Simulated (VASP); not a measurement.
# Native point defects of GaCo, part 5 of 7

Aim: formation energies of the vacancies and antisites of GaCo, in the two limits of its composition. The start is a cell from a database of measured crystal structures.

VASP 6.6.1, plane waves and PAW; the level of theory is named at each step.

So far, formation energy of the neutral defect (eV): step 7 (energies of this defect, 53 atoms, defect vacancy, element …) 0.383.

### 8. The defect cell, 53 atoms, defect Ga vacancy

This step: PBEsol, spin-polarised from a ferromagnetic start; plane waves and PAW (Ga, Co) (VASP 6.6.1).

System of this step: Ga26Co27. The cell holds 53 atoms: 26 Ga and 27 Co. Its edges and angles: a = 8.521 Å, b = 8.521 Å, c = 8.521 Å, α = 90.0°, β = 90.0°, γ = 90.0°. It derives from GaCo. Nearest the centre at fractional (0.167, 0.167, 0.167): Co40 at 2.46 Å, Co31 at 2.46 Å, Co37 at 2.46 Å, Co39 at 2.46 Å, Co36 at 2.46 Å, Co28 at 2.46 Å, Co30 at 2.46 Å, Co27 at 2.46 Å.

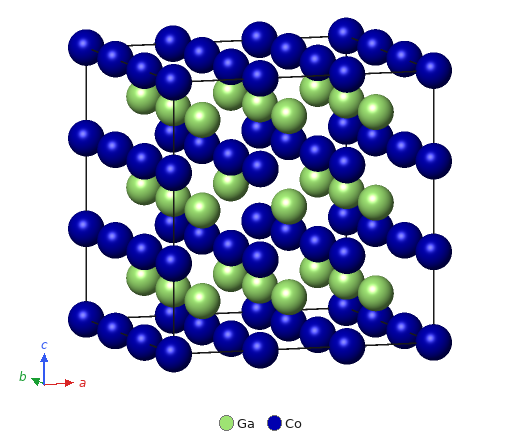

The cell of this step (gallium green, cobalt blue). Some periodic images of atoms are drawn too.

File INCAR:

```
SYSTEM = Ga26Co27
PREC = Normal
ENCUT = 300
EDIFF = 1E-05
NELM = 120
ISMEAR = 1
SIGMA = 0.2
LREAL = Auto
ALGO = Fast
GGA = PS
NBANDS = 232
ISPIN = 2
MAGMOM = 0 0 0 0 0 0 0 0 0 0 0 0 0 0 0 0 0 0 0 0 0 0 0 0 0 0 2 2 2 2 2 2 2 2 2 2 2 2 2 2 2 2 2 2 2 2 2 2 2 2 2 2 2
LASPH = .TRUE.
LMAXMIX = 4
LORBIT = 11
LWAVE = .FALSE.
LCHARG = .TRUE.
KPAR = 4
NCORE = 2
IBRION = 2
NSW = 50
ISIF = 2
EDIFFG = -0.03
POTIM = 0.4
MAXMIX = 40
ISYM = 2
```

File POSCAR:

```
Ga26Co27
1.0
    8.5214324964      0.0000000000      0.0000000000
    0.0000000000      8.5214324964      0.0000000000
    0.0000000000      0.0000000000      8.5214324964
Ga Co
26 27
Direct
    0.1666666700      0.1666666700      0.5000000000
    0.1666666700      0.1666666700      0.8333333300
    0.1666666700      0.5000000000      0.1666666700
    0.1666666700      0.5000000000      0.5000000000
    0.1666666700      0.5000000000      0.8333333300
    0.1666666700      0.8333333300      0.1666666700
    0.1666666700      0.8333333300      0.5000000000
    0.1666666700      0.8333333300      0.8333333300
    0.5000000000      0.1666666700      0.1666666700
    0.5000000000      0.1666666700      0.5000000000
    0.5000000000      0.1666666700      0.8333333300
    0.5000000000      0.5000000000      0.1666666700
    0.5000000000      0.5000000000      0.5000000000
    0.5000000000      0.5000000000      0.8333333300
    0.5000000000      0.8333333300      0.1666666700
    0.5000000000      0.8333333300      0.5000000000
    0.5000000000      0.8333333300      0.8333333300
    0.8333333300      0.1666666700      0.1666666700
    0.8333333300      0.1666666700      0.5000000000
    0.8333333300      0.1666666700      0.8333333300
    0.8333333300      0.5000000000      0.1666666700
    0.8333333300      0.5000000000      0.5000000000
    0.8333333300      0.5000000000      0.8333333300
    0.8333333300      0.8333333300      0.1666666700
    0.8333333300      0.8333333300      0.5000000000
    0.8333333300      0.8333333300      0.8333333300
    0.0000000000      0.0000000000      0.0000000000
    0.0000000000      0.0000000000      0.3333333300
    0.0000000000      0.0000000000      0.6666666700
    0.0000000000      0.3333333300      0.0000000000
    0.0000000000      0.3333333300      0.3333333300
    0.0000000000      0.3333333300      0.6666666700
    0.0000000000      0.6666666700      0.0000000000
    0.0000000000      0.6666666700      0.3333333300
    0.0000000000      0.6666666700      0.6666666700
    0.3333333300      0.0000000000      0.0000000000
    0.3333333300      0.0000000000      0.3333333300
    0.3333333300      0.0000000000      0.6666666700
    0.3333333300      0.3333333300      0.0000000000
    0.3333333300      0.3333333300      0.3333333300
    0.3333333300      0.3333333300      0.6666666700
    0.3333333300      0.6666666700      0.0000000000
    0.3333333300      0.6666666700      0.3333333300
    0.3333333300      0.6666666700      0.6666666700
    0.6666666700      0.0000000000      0.0000000000
    0.6666666700      0.0000000000      0.3333333300
    0.6666666700      0.0000000000      0.6666666700
    0.6666666700      0.3333333300      0.0000000000
    0.6666666700      0.3333333300      0.3333333300
    0.6666666700      0.3333333300      0.6666666700
    0.6666666700      0.6666666700      0.0000000000
    0.6666666700      0.6666666700      0.3333333300
    0.6666666700      0.6666666700      0.6666666700
```

File KPOINTS:

```
Automatic mesh
0
Monkhorst-Pack
3 3 3
0 0 0
```

PAW data sets: Ga and Co (PBE family, release 64).

The run is started by

```sh
$ mpirun -np 8 vasp_std
```

What it wrote:

```text
[... set-up lines as in an earlier step ...]
 entering main loop
       N       E                     dE             d eps       ncg     rms          rms(c)
DAV:   1     0.191952141852E+04    0.19195E+04   -0.88009E+04  3712   0.101E+03
DAV:   2    -0.130655146745E+03   -0.20502E+04   -0.19233E+04  3712   0.289E+02
DAV:   3    -0.329620519557E+03   -0.19897E+03   -0.17381E+03  3952   0.106E+02
DAV:   4    -0.338606106625E+03   -0.89856E+01   -0.87155E+01  4368   0.233E+01
DAV:   5    -0.338822982244E+03   -0.21688E+00   -0.21627E+00  4760   0.304E+00    0.616E+01
RMM:   6    -0.387186538286E+03   -0.48364E+02   -0.57726E+02  3713   0.781E+01    0.811E+01
RMM:   7    -0.321109112969E+03    0.66077E+02   -0.14583E+02  3712   0.408E+01    0.494E+01
RMM:   8    -0.329641549081E+03   -0.85324E+01   -0.30821E+01  3712   0.177E+01    0.468E+01
RMM:   9    -0.313877831647E+03    0.15764E+02   -0.99830E+00  3712   0.110E+01    0.176E+01
RMM:  10    -0.314293899889E+03   -0.41607E+00   -0.28485E+00  3712   0.467E+00    0.180E+01
RMM:  11    -0.313483391818E+03    0.81051E+00   -0.19633E+00  3716   0.413E+00    0.911E+00
RMM:  12    -0.315643450574E+03   -0.21601E+01   -0.31391E+00  3902   0.465E+00    0.185E+01
RMM:  13    -0.313377395397E+03    0.22661E+01   -0.16849E+00  3713   0.445E+00    0.265E+00
RMM:  14    -0.313403681153E+03   -0.26286E-01   -0.17457E-01  3712   0.691E-01    0.971E-01
RMM:  15    -0.313407649390E+03   -0.39682E-02   -0.27983E-02  3747   0.380E-01    0.442E-01
RMM:  16    -0.313408208005E+03   -0.55862E-03   -0.97405E-03  3907   0.213E-01    0.194E-01
RMM:  17    -0.313408536357E+03   -0.32835E-03   -0.29211E-03  4073   0.113E-01    0.106E-01
RMM:  18    -0.313408682431E+03   -0.14607E-03   -0.92565E-04  4227   0.568E-02    0.609E-02
RMM:  19    -0.313408736922E+03   -0.54491E-04   -0.26091E-04  3912   0.285E-02    0.380E-02
RMM:  20    -0.313408762941E+03   -0.26019E-04   -0.60902E-05  2994   0.158E-02    0.339E-02
RMM:  21    -0.313408773424E+03   -0.10483E-04   -0.26827E-05  2673   0.112E-02    0.219E-02
RMM:  22    -0.313408782038E+03   -0.86135E-05   -0.16538E-05  2500   0.865E-03
   1 F= -.31340878E+03 E0= -.31342612E+03  d E =-.313409E+03  mag=    -0.0094
 curvature:   0.00 expect dE= 0.000E+00 dE for cont linesearch  0.000E+00
 trial: gam= 0.00000 g(F)=  0.143E+00 g(S)=  0.000E+00 ort = 0.000E+00 (trialstep = 0.100E+01)
 search vector abs. value=  0.143E+00
 bond charge predicted
       N       E                     dE             d eps       ncg     rms          rms(c)
DAV:   1    -0.313517586615E+03   -0.10881E+00   -0.88786E-01  4192   0.214E+00    0.113E+00
RMM:   2    -0.313515966230E+03    0.16204E-02   -0.97648E-02  3712   0.998E-01    0.587E-01
RMM:   3    -0.313517041168E+03   -0.10749E-02   -0.14678E-02  3712   0.284E-01    0.204E-01
RMM:   4    -0.313517212397E+03   -0.17123E-03   -0.24738E-03  3715   0.111E-01    0.120E-01
RMM:   5    -0.313517236104E+03   -0.23707E-04   -0.46868E-04  3725   0.561E-02    0.583E-02
RMM:   6    -0.313517257562E+03   -0.21458E-04   -0.16684E-04  3789   0.315E-02    0.260E-02
RMM:   7    -0.313517261851E+03   -0.42891E-05   -0.56039E-05  3353   0.148E-02
   2 F= -.31351726E+03 E0= -.31353565E+03  d E =-.108480E+00  mag=     0.0007
[...]
3 F= -.31356029E+03 E0= -.31357976E+03  d E =-.151511E+00  mag=     0.0021
[...]
4 F= -.31357598E+03 E0= -.31359556E+03  d E =-.156851E-01  mag=     0.0005
[...]
5 F= -.31358442E+03 E0= -.31360417E+03  d E =-.241247E-01  mag=    -0.0012
[...]
6 F= -.31358447E+03 E0= -.31360422E+03  d E =-.241785E-01  mag=    -0.0000
[...]
7 F= -.31358447E+03 E0= -.31360423E+03  d E =-.241775E-01  mag=     0.0005
 curvature:  -1.13 expect dE=-0.181E-02 dE for cont linesearch -0.590E-05
 trial: gam= 0.10677 g(F)=  0.160E-02 g(S)=  0.000E+00 ort =-0.307E-03 (trialstep = 0.160E+01)
 search vector abs. value=  0.174E-02
 bond charge predicted
       N       E                     dE             d eps       ncg     rms          rms(c)
DAV:   1    -0.313585992320E+03   -0.15227E-02   -0.63768E-01  3792   0.137E+00    0.116E-01
RMM:   2    -0.313586319426E+03   -0.32711E-03   -0.45087E-03  3712   0.213E-01    0.104E-01
RMM:   3    -0.313586356835E+03   -0.37409E-04   -0.10188E-03  3711   0.848E-02    0.602E-02
RMM:   4    -0.313586353619E+03    0.32157E-05   -0.25020E-04  3720   0.437E-02    0.296E-02
RMM:   5    -0.313586350158E+03    0.34608E-05   -0.67236E-05  3484   0.232E-02
   8 F= -.31358635E+03 E0= -.31360604E+03  d E =-.187927E-02  mag=    -0.0008
 trial-energy change:   -0.001879  1 .order   -0.001728   -0.002519   -0.000937
 step:   2.1404(harm=  2.5523)  dis= 0.00321  next Energy=  -313.586513 (dE=-0.204E-02)
 reached required accuracy - stopping structural energy minimisation
```

Run time: 2.9 min. Hardware: 8 MPI ranks of Intel Xeon 6975P-C (Granite Rapids), shared host; peak memory 3.2 GiB; 18 min of CPU time.

OUTCAR, selected parts (step 8):

```text
   NELECT =     321.0000    total number of electrons

 E-fermi :   7.5920

 spin component 1
 k-point     1 :       0.0000    0.0000    0.0000
  band No.  band energies     occupation
    ...
    158       6.9195      1.00001
    159       6.9617      1.00004
    160       6.9617      1.00004
    161       6.9617      1.00004
    162       7.0190      1.00019
    163       8.0150     -0.00541
    164       8.0150     -0.00541
    165       8.0655     -0.00205
    166       8.0722     -0.00178
    167       8.0722     -0.00178
    ...

 k-point     2 :       0.3333    0.0000    0.0000
  band No.  band energies     occupation
    ...
    154       6.8633      1.00000
    155       6.8777      1.00000
    156       6.8820      1.00000
    157       6.9549      1.00003
    158       6.9837      1.00007
    159       7.6649      0.21310
    160       7.6786      0.16895
    161       7.7096      0.08535
    162       7.7096      0.08535
    163       7.7175      0.06793
    ...

  Total       -5.9698049     -5.9698049     -5.9698049      0.0000000     -0.0000000      0.0000000
  in kB      -15.4572738    -15.4572738    -15.4572738      0.0000000     -0.0000000      0.0000000
  external PRESSURE =     -15.4572738 kB  Pullay stress =       0.0000000 kB

 POSITION                                       TOTAL-FORCE (eV/Angst)
 -----------------------------------------------------------------------------------
      1.42024      1.42024      4.18358         0.000000      0.000000     -0.003084
      1.42024      1.42024      7.17833         0.000000      0.000000      0.003084
      1.42024      4.18358      1.42024         0.000000     -0.003084      0.000000
      1.42024      4.25475      4.25475         0.000000      0.005597      0.005597
      1.42024      4.25475      7.10716         0.000000      0.005597     -0.005597
      1.42024      7.17833      1.42024         0.000000      0.003084      0.000000
      1.42024      7.10716      4.25475         0.000000     -0.005597      0.005597
      1.42024      7.10716      7.10716         0.000000     -0.005597     -0.005597
      4.18358      1.42024      1.42024        -0.003084      0.000000      0.000000
      4.25475      1.42024      4.25475         0.005597      0.000000      0.005597
      4.25475      1.42024      7.10716         0.005597      0.000000     -0.005597
      4.25475      4.25475      1.42024         0.005597      0.005597      0.000000
      4.25189      4.25189      4.25189         0.000366      0.000366      0.000366
      4.25189      4.25189      7.11002         0.000366      0.000366     -0.000366
      4.25475      7.10716      1.42024         0.005597     -0.005597      0.000000
      4.25189      7.11002      4.25189         0.000366     -0.000366      0.000366
      4.25189      7.11002      7.11002         0.000366     -0.000366     -0.000366
      7.17833      1.42024      1.42024         0.003084      0.000000      0.000000
      7.10716      1.42024      4.25475        -0.005597      0.000000      0.005597
      7.10716      1.42024      7.10716        -0.005597      0.000000     -0.005597
      7.10716      4.25475      1.42024        -0.005597      0.005597      0.000000
      7.11002      4.25189      4.25189        -0.000366      0.000366      0.000366
      7.11002      4.25189      7.11002        -0.000366      0.000366     -0.000366
      7.10716      7.10716      1.42024        -0.005597     -0.005597      0.000000
[...]
-----------------------------------------------------------------------------------
    total drift:                               -0.000027      0.000012      0.000007

  FREE ENERGIE OF THE ION-ELECTRON SYSTEM (eV)
  ---------------------------------------------------
  free  energy   TOTEN  =      -313.5863501583 eV

  energy  without entropy=     -313.6454317145  energy(sigma->0) =     -313.60604401

 magnetization (x)
# of ion       s       p       d       tot
------------------------------------------
    1       -0.000   0.000   0.000   0.000
    2       -0.000   0.000   0.000   0.000
    3       -0.000   0.000   0.000   0.000
    4        0.000   0.000   0.000   0.000
    5        0.000   0.000   0.000   0.000
    6       -0.000   0.000   0.000   0.000
    7        0.000   0.000   0.000   0.000
    8        0.000   0.000   0.000   0.000
    9       -0.000   0.000   0.000   0.000
   10        0.000   0.000   0.000   0.000
   11        0.000   0.000   0.000   0.000
   12        0.000   0.000   0.000   0.000
   13        0.000   0.000   0.000   0.000
   14        0.000   0.000   0.000   0.000
   15        0.000   0.000   0.000   0.000
   16        0.000   0.000   0.000   0.000
   17        0.000   0.000   0.000   0.000
   18       -0.000   0.000   0.000   0.000
   19        0.000   0.000   0.000   0.000
   20        0.000   0.000   0.000   0.000
   21        0.000   0.000   0.000   0.000
   22        0.000   0.000   0.000   0.000
   23        0.000   0.000   0.000   0.000
[...]
--------------------------------------------------
tot          0.000   0.000  -0.005  -0.004

[... 7 parts as in an earlier step ...]

[... 12 further parts left out ...]
```

Relaxation path:

| step | energy less that of the first step (eV) | largest force (eV/Å) |
| --- | --- | --- |
| 1 | 0.0000 | 0.7129 |
| 2 | -0.1085 | 0.4041 |
| 3 | -0.1515 | 0.1657 |
| 4 | -0.1672 | 0.0962 |
| 5 | -0.1756 | 0.0679 |
| 6 | -0.1757 | 0.0657 |
| 7 | -0.1757 | 0.0656 |
| 8 | -0.1776 | 0.0268 |

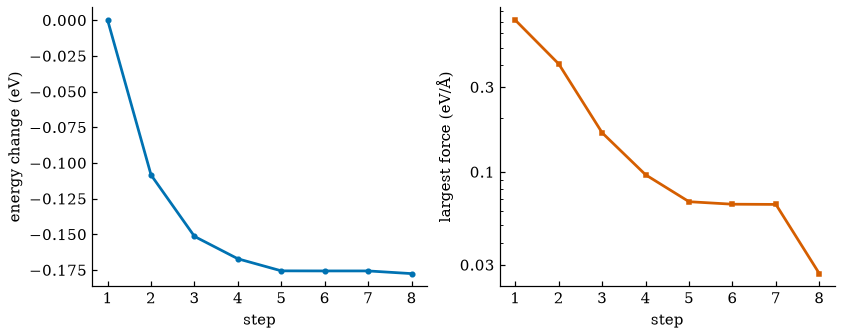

Energy and largest force along the relaxation.

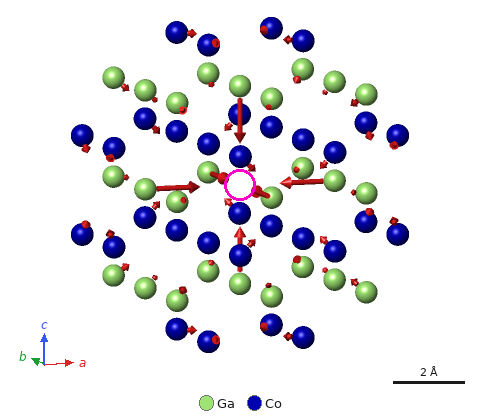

Displacements in the relaxation near the centre, exaggerated; the longest in the cell stands for 0.08 Å. A ring marks the centre wherever it is empty.

The atoms that moved most (Å):

| atom | dx | dy | dz | length |
| --- | --- | --- | --- | --- |
| Ga2 | 0.000 | 0.000 | 0.077 | 0.077 |
| Ga6 | 0.000 | 0.077 | 0.000 | 0.077 |
| Ga18 | 0.077 | 0.000 | 0.000 | 0.077 |
| Ga3 | 0.000 | -0.077 | 0.000 | 0.077 |
| Ga9 | -0.077 | 0.000 | 0.000 | 0.077 |
| Ga1 | 0.000 | 0.000 | -0.077 | 0.077 |
| Co29 | 0.012 | 0.012 | 0.000 | 0.017 |
| Co33 | 0.012 | 0.000 | 0.012 | 0.017 |

Numbers from this step:

```yaml
electronic_cycles: 60
electrons: 321
free_energy_toten: -313.5864 eV
energy_at_zero_smearing: -313.6060 eV
fermi_energy: 7.592 eV
```

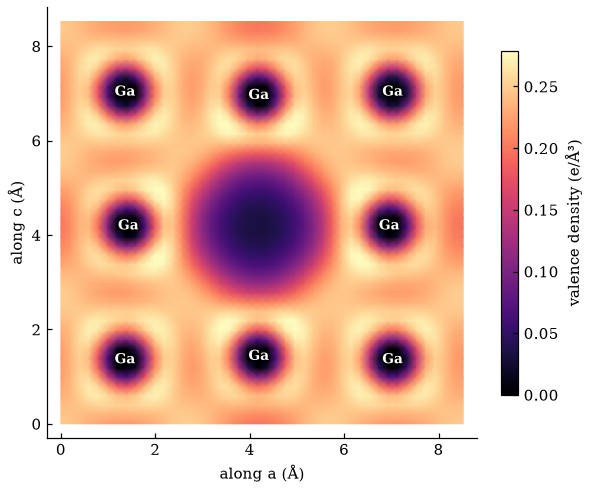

Valence density in the ac plane at fractional y = 0.167, through the centre, with atoms of Ga within 0.45 Å of it. It is the smooth field of the valence electrons, not physical close to the nuclei.

The run ended after 8 ionic steps, 0.178 eV below its first step, once the forces on the free atoms met EDIFFG = -0.03.

The total moment is the log's last value; OUTCAR's line is one cycle older.

The 8 first neighbours (Co) lie 2.46 Å from the site in the perfect crystal and 2.46 Å on average after the relaxation (+0.2 %).

### 9. Energies of this defect, 53 atoms, defect vacancy, element Ga

This step: point defect, PBEsol; plane waves and PAW (VASP 6.6.1).

Derived from the runs above.

Numbers from this step:

* formation energy of the neutral defect: 1.925 eV

Formation energy:

| formation energy (eV) | largest move (Å) |
| --- | --- |
| 1.925 | 0.07713 |

The formation energy is the energy of the relaxed defect cell less that of the perfect cell, with each removed atom booked to its reference and each added atom taken from it.

References, in eV an atom: Co -7.746 (crystal P6_3/mmc) and Ga -3.338 (crystal Cmce). They were run at the supercell's cutoff and functional, without U, and count each element from its own phase.

[end of part 5 of 7]

[Lines on the potential files, build, host, timing and source positions are cut from VASP's logs without a mark.]

[Logs are printed without paths, hosts, clocks, repeated set-up lines and the standing remarks that a program may print on its own settings, such as how far it seeks lower states.]

[Hosts, paths, dates, database ids (printed as entryN), source tags and the programs' standing remarks are cut or masked in the printed files.]

[Runs that stopped without an error message from VASP are left out.]

[In band tables of VASP the shares of atoms and orbitals are scaled to a sum of 1 inside the atoms' spheres.]
